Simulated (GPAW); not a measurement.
# Bands of KMgF₃ along high-symmetry lines

KMgF₃, cubic, space group Pm3̄m (No. 221), with a = 3.986 Å. The bands below were calculated in GPAW with the PBE functional (a plane-wave cutoff of 600 eV). Dots are the computed points. Zero is the top of the valence band.

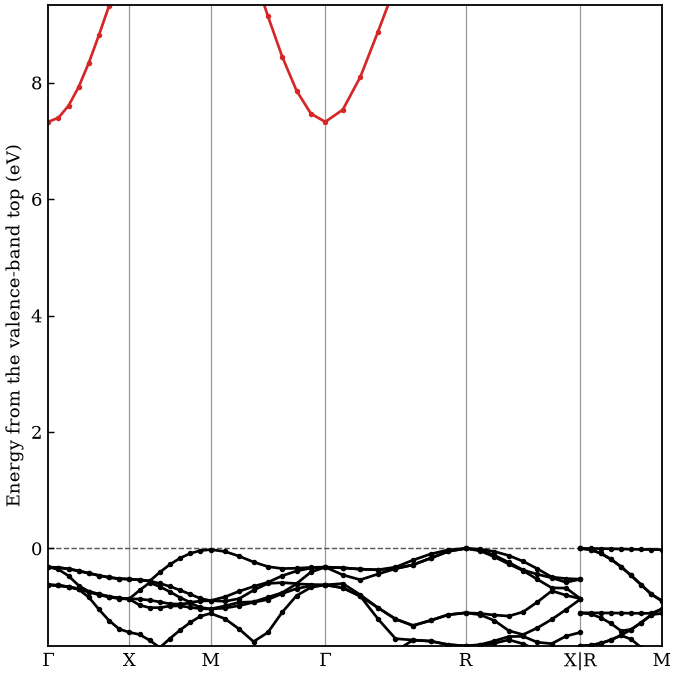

Along this path the valence-band top lies at R and the conduction-band bottom at Γ. The gap between them is 7.33 eV and indirect; the smallest vertical gap is 7.65 eV, at Γ. Gaps from PBE tend to fall short of measured ones, often by a third or more.

Wall times in the study that this comes from, which may hold more runs than are used here (GPAW, PBE, KMgF3, 5 atoms, cutoff 600 eV), all on 4 MPI ranks of Arm Neoverse V1, shared host:

| run | k-mesh | wall time |
| --- | --- | --- |
| SCF | 6×6×6 | 13 s |
| bands | – | 21 s |

Each time is that of one step. Some steps read the files of earlier runs, which need not all be listed here.
